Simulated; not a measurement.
# CH (doublet): correlated methods under varied settings at distance C1–H2 = 0.986 Å

Aim: run CH (doublet) at one geometry under a spread of methods and options, and see what each costs and gives.

Method: the settings change from run to run; program: unnamed code, Gaussian basis.

16 further runs of the same task are left out: 1 for a known fault of the program, 10 that didn't finish, 5 set aside as unsound or not needed.

## 1. The geometry

The geometry derives from a PBE0/def2-TZVP stationary point (not a proven minimum). One bond is set to the value named and the two fragments are kept rigid.

2 atoms, charge 0, spin multiplicity 2.

Atoms are counted from 1 here; the program's logs count them from 0.

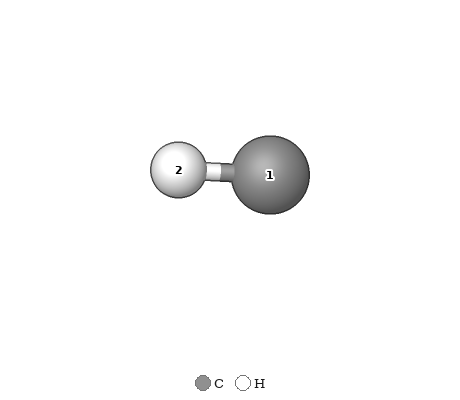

The geometry (carbon grey, hydrogen white); atoms are numbered from 1 in the order of the file.

Geometry (Å):

```xyz
2
charge 0, multiplicity 2
C     0.0000    0.0000    0.0000
H     0.0000    0.0000    0.9860
```

## 2. NEVPT2(1,4)/6-31G*

The input, in.yaml:

```yaml
crystal:
  periodic: [false, false, false]
  atoms:
    - {symbol: C, position_ang: [0.000000, 0.000000, 0.000000]}
    - {symbol: H, position_ang: [0.000000, 0.000000, 0.986000]}
basis:
  gaussian: {orbitals: "6-31G*"}
magnetization: {spin_polarized: false, initial_magnetization: 1}
correlation: {method: sc_nevpt2, electrons: outside_noble_gas, active_space: {window: {electrons: 1, orbitals: 4}}}
```

On the command line:

```console
> dft run in.yaml --threads 1 --pin off --events-out ev --progress --plain --max-ram 2393MiB
```

What it wrote:

```text
Functional definition: HF
  name "HF"
  cite "Fock, Z. Phys. 61, 126 (1930) doi:10.1007/BF01340294"
  parent pbe
  exchange = exact_x
  correlation = 0
175 factors; integrals over basis functions are off by at most 8.1e-4 eV
mean field evaluation 1: about -1040.5335 eV, gradient 8.4e0 eV
mean field evaluation 2: about -1040.5336 eV, gradient 8.4e0 eV
mean field evaluation 4: about -1040.8411 eV, gradient 4.5e-1 eV
mean field evaluation 8: about -1040.8420 eV, gradient 1.1e-4 eV
mean field evaluation 16: about -1040.8420 eV, gradient 2.1e-6 eV
mean field -1040.84203180 eV, -38.2502391606 hartree, gradient 9.5e-7 eV, S^2 0.750000; 2 other end points of the search recorded, 0 dependent functions left out
reference -1040.84203180 eV, -38.2502391606 hartree; 4, 3 occupied and 13, 14 virtual orbitals, 175 factors
state -1040.84203180 eV, -38.2502391606 hartree
state -1040.84203180 eV, -38.2502391606 hartree; corrected -1042.86901154 eV, -38.3247292919 hartree
WARN: 3 active orbitals are nearly empty or full. The corrections depend on them more than the energy does, and are more stable in an active space without them
Total energy: -1042.86901154 eV, -38.3247292919 hartree
```

Wall time 0.12 s (1 thread of Arm Neoverse V1, shared host).

From the report: 1 determinant; active occupations 1.00, 0.00, 0.00, 0.00. The report marks this result as in doubt.

## 3. NEVPT2(5,4)/6-31++G**

The input, in.yaml:

```yaml
crystal:
  periodic: [false, false, false]
  atoms:
    - {symbol: C, position_ang: [0.000000, 0.000000, 0.000000]}
    - {symbol: H, position_ang: [0.000000, 0.000000, 0.986000]}
basis:
  gaussian: {orbitals: "6-31++G**"}
magnetization: {spin_polarized: false, initial_magnetization: 1}
correlation: {method: sc_nevpt2, electrons: outside_noble_gas, active_space: {window: {electrons: 5, orbitals: 4}, states: [{multiplicity: 2, weights: [1, 1]}]}}
```

Same command.

What it wrote (excerpt; [...] marks lines left out):

```text
Functional definition: HF
  name "HF"
  cite "Fock, Z. Phys. 61, 126 (1930) doi:10.1007/BF01340294"
  parent pbe
[...]
386 factors; integrals over basis functions are off by at most 1.7e-7 eV
[...]
mean field -1041.02391669 eV, -38.2569233071 hartree, gradient 7.7e-7 eV, S^2 0.750000; 5 other end points of the search recorded, 0 dependent functions left out
reference -1041.02391669 eV, -38.2569233071 hartree; 4, 3 occupied and 21, 22 virtual orbitals, 386 factors
state -1041.46070045 eV, -38.2729748141 hartree
state -1041.46070045 eV, -38.2729748141 hartree
state -1041.46070045 eV, -38.2729748141 hartree; corrected -1043.34102794 eV, -38.3420755747 hartree
state -1041.46070045 eV, -38.2729748141 hartree; corrected -1043.34102794 eV, -38.3420755747 hartree
Total energy: -1043.34102794 eV, -38.3420755747 hartree
```

Run time: 0.18 s. Hardware: 1 thread of Arm Neoverse V1, shared host.

From the report: 6 determinants; active occupations (of the averaged states) 2.00, 1.95, 0.53, 0.53.

## 4. CCSD on ROHF/def2-SVP

The input, in.yaml:

```yaml
crystal:
  periodic: [false, false, false]
  atoms:
    - {symbol: C, position_ang: [0.000000, 0.000000, 0.000000]}
    - {symbol: H, position_ang: [0.000000, 0.000000, 0.986000]}
basis:
  gaussian: {orbitals: def2-SVP}
magnetization: {spin_polarized: false, initial_magnetization: 1}
hamiltonian: {pseudopotentials: {relativity: scalar}}
correlation: {method: ccsd, electrons: valence}
scf: {omitted_lower_state_checks: [cluster_reference]}
```

Same command.

What it wrote (excerpt; [...] marks lines left out):

```text
Functional definition: HF
  name "HF"
  cite "Fock, Z. Phys. 61, 126 (1930) doi:10.1007/BF01340294"
  parent pbe
[...]
197 factors; integrals over basis functions are off by at most 1.3e-3 eV
[...]
mean field -1040.36503282 eV, -38.2327097713 hartree, gradient 1.9e-6 eV, S^2 0.750000; 2 other end points of the search recorded, 0 dependent functions left out
1 core orbitals not correlated: weight in the atoms' cores, before any rotation towards them, 1.000 or more for the frozen orbitals, at most 0.000 for the correlated occupied ones
reference -1040.36503282 eV, -38.2327097713 hartree; 3, 2 occupied and 15, 16 virtual orbitals, 197 factors
second order -2.12063086 eV of doubles, -0.06238103 eV of singles
cycle   1  -2.61119189 eV  change   -4.3e-1 eV  update   4.7e-2
[...]
cycle  10  -2.81533089 eV  change    2.5e-6 eV  update   1.8e-6
Total energy: -1043.18036371 eV, -38.3361712733 hartree
Relativity: scalar
Checks for a lower state left out: cluster_reference
```

It took 0.21 s on 1 thread of Arm Neoverse V1, shared host.

From the report: correlation -2.8153 eV; T1 0.014; largest double amplitude 0.12.

## 5. CCSD(T) on ROHF/cc-pVTZ

The input, in.yaml:

```yaml
crystal:
  periodic: [false, false, false]
  atoms:
    - {symbol: C, position_ang: [0.000000, 0.000000, 0.000000]}
    - {symbol: H, position_ang: [0.000000, 0.000000, 0.986000]}
basis:
  gaussian: {orbitals: cc-pVTZ}
magnetization: {spin_polarized: false, initial_magnetization: 1}
correlation: {method: ccsd_t, electrons: outside_noble_gas}
scf: {lower_state_search: off}
```

Same command.

What it wrote (excerpt; [...] marks lines left out):

```text
Functional definition: HF
  name "HF"
  cite "Fock, Z. Phys. 61, 126 (1930) doi:10.1007/BF01340294"
  parent pbe
[...]
249 factors; integrals over basis functions are off by at most 1.3e-3 eV
[...]
mean field -1041.28750864 eV, -38.2666101323 hartree, gradient 1.9e-6 eV, S^2 0.750000; 0 other end points of the search recorded, 0 dependent functions left out
1 core orbitals not correlated: weight in the atoms' cores, before any rotation towards them, 1.000 or more for the frozen orbitals, at most 0.000 for the correlated occupied ones
reference -1041.28750864 eV, -38.2666101323 hartree; 3, 2 occupied and 40, 41 virtual orbitals, 249 factors
second order -2.77567507 eV of doubles, -0.07572480 eV of singles
cycle   1  -3.28229795 eV  change   -4.3e-1 eV  update   4.7e-2
[...]
cycle   9  -3.48460194 eV  change   -1.9e-6 eV  update   5.7e-6
perturbative correction -0.08672013 eV, -0.0031869060 hartree
Total energy: -1044.85883071 eV, -38.3978537978 hartree
Checks for a lower state left out: stability, starts, cluster_reference, orbital_swaps, neighbouring_geometries, increment
```

Run time: 0.51 s. Hardware: 1 thread of Arm Neoverse V1, shared host.

From the report: correlation -3.5713 eV; T1 0.016; largest double amplitude 0.10.

## 6. CCSD(T) on UHF/cc-pVTZ

The input, in.yaml:

```yaml
crystal:
  periodic: [false, false, false]
  atoms:
    - {symbol: C, position_ang: [0.000000, 0.000000, 0.000000]}
    - {symbol: H, position_ang: [0.000000, 0.000000, 0.986000]}
basis:
  gaussian: {orbitals: cc-pVTZ}
magnetization: {spin_polarized: true, initial_magnetization: 1}
hamiltonian: {pseudopotentials: {relativity: scalar}}
correlation: {method: ccsd_t, electrons: valence}
scf: {lower_state_search: full}
output: {forces: true}
```

The command is unchanged.

What it wrote (excerpt; [...] marks lines left out):

```text
Functional definition: HF
  name "HF"
  cite "Fock, Z. Phys. 61, 126 (1930) doi:10.1007/BF01340294"
  parent pbe
[...]
249 factors; integrals over basis functions are off by at most 1.3e-3 eV
[...]
mean field -1041.91338989 eV, -38.2896108442 hartree, gradient 3.7e-6 eV, S^2 1.136162; 14 other end points of the search recorded, 0 dependent functions left out
determinant -1041.91338989 eV, -38.2896108442 hartree, with singles and doubles -1045.13549969 eV, -38.4080211952 hartree
determinant -1040.12678865 eV, -38.2239544596 hartree, with singles and doubles -1043.74471176 eV, -38.3569106815 hartree
determinant -1039.78614535 eV, -38.2114360492 hartree, with singles and doubles -1043.58479608 eV, -38.3510338888 hartree
determinant -1038.47339310 eV, -38.1631932937 hartree, with singles and doubles -1041.97572103 eV, -38.2919014714 hartree
determinant -1041.79405720 eV, -38.2852254487 hartree, with singles and doubles -1045.23374683 eV, -38.4116317110 hartree
1 core orbitals not correlated: weight in the atoms' cores, before any rotation towards them, 1.000 or more for the frozen orbitals, at most 0.000 for the correlated occupied ones
reference -1041.91338989 eV, -38.2896108442 hartree; 3, 2 occupied and 40, 41 virtual orbitals, 249 factors
second order -2.48204201 eV of doubles, -0.00000000 eV of singles
cycle   1  -3.17171781 eV  change   -2.8e-1 eV  update   1.8e-2
[...]
cycle  17  -3.23679859 eV  change   -4.4e-7 eV  update   5.4e-7
perturbative correction -0.08734626 eV, -0.0032099158 hartree
[...]
Total energy: -1045.23753474 eV, -38.4117709142 hartree
Relativity: scalar
Atom 0 at     0.000000     0.000000     0.000000 Å, force     0.000002    -0.000000    -5.737969 eV/Å
Atom 1 at     0.000000     0.000000     0.986000 Å, force    -0.000002     0.000000     5.737969 eV/Å
Dipole moment:     0.000518     0.000000     0.345225 e Å
```

Wall time 2.2 s (1 thread of Arm Neoverse V1, shared host).

From the report: ⟨S²⟩ of the determinant 1.136 (pure doublet: 0.75); correlation -3.3241 eV; T1 0.110; largest double amplitude 0.11.

## 7. BCCD(T) on ROHF/cc-pVTZ

The input, in.yaml:

```yaml
crystal:
  periodic: [false, false, false]
  atoms:
    - {symbol: C, position_ang: [0.000000, 0.000000, 0.000000]}
    - {symbol: H, position_ang: [0.000000, 0.000000, 0.986000]}
basis:
  gaussian: {orbitals: cc-pVTZ}
magnetization: {spin_polarized: false, initial_magnetization: 1}
correlation: {method: bccd_t, electrons: all}
accuracy: high
scf: {lower_state_search: full}
```

Same command.

What it wrote (excerpt; [...] marks lines left out):

```text
Functional definition: HF
  name "HF"
  cite "Fock, Z. Phys. 61, 126 (1930) doi:10.1007/BF01340294"
  parent pbe
[...]
584 factors; integrals over basis functions are off by at most 3.3e-9 eV
[...]
mean field -1041.28750959 eV, -38.2666101675 hartree, gradient 2.5e-8 eV, S^2 0.750000; 6 other end points of the search recorded, 0 dependent functions left out
[...]
determinant -1041.28750959 eV, -38.2666101675 hartree, with singles and doubles -1045.17206824 eV, -38.4093650646 hartree
determinant -1037.96668961 eV, -38.1445722840 hartree, with singles and doubles -1041.83984542 eV, -38.2869081349 hartree
reference -1041.28750959 eV, -38.2666101675 hartree; 4, 3 occupied and 40, 41 virtual orbitals, 584 factors
second order -3.11191362 eV of doubles, -0.07665196 eV of singles
cycle   1  -3.81461234 eV  change   -4.5e-1 eV  update   1.6e-2
[...]
cycle  19  -3.82535697 eV  change  -1.2e-10 eV  update  4.1e-10
perturbative correction -0.09131431 eV, -0.0033557390 hartree
Total energy: -1045.20418087 eV, -38.4105451823 hartree
```

Run time: 2 s. Hardware: 1 thread of Arm Neoverse V1, shared host.

From the report: correlation -3.9167 eV; largest double amplitude 0.10.

## 8. The runs in one table

Where basis and cores are those of an earlier FCI/cc-pVTZ run (-1044.8777 eV), and the state is the same kind, the miss against it is given. † marks a result that the program doubts.

```
                                         level         correlated  functions  energy (eV)  from FCI (meV)    time
                          NEVPT2(1,4)/6-31G* †  outside noble gas         17   -1042.8690                  0.12 s
NEVPT2(5,4)/6-31++G** (mean of several states)  outside noble gas         25   -1043.3410                  0.18 s
        CCSD on ROHF/def2-SVP (relativity set)            valence         19   -1043.1804                  0.21 s
                       CCSD(T) on ROHF/cc-pVTZ  outside noble gas         44   -1044.8588            18.9  0.51 s
       CCSD(T) on UHF/cc-pVTZ (relativity set)            valence         44   -1045.2375                   2.2 s
                       BCCD(T) on ROHF/cc-pVTZ                all         44   -1045.2042                     2 s
```

## 9. Results

| quantity | value |
| --- | --- |
| runs | 6 |
| quickest | NEVPT2(1,4)/6-31G* †, 0.12 s |
| slowest | CCSD(T) on UHF/cc-pVTZ (relativity set), 2.2 s |

**Reading.** Total energies in different bases, with other cores or another treatment of relativity can't be set against each other. CCSD(T) on UHF/cc-pVTZ (relativity set) took 18 times as long as NEVPT2(1,4)/6-31G* †; the jobs differ in more than the method.
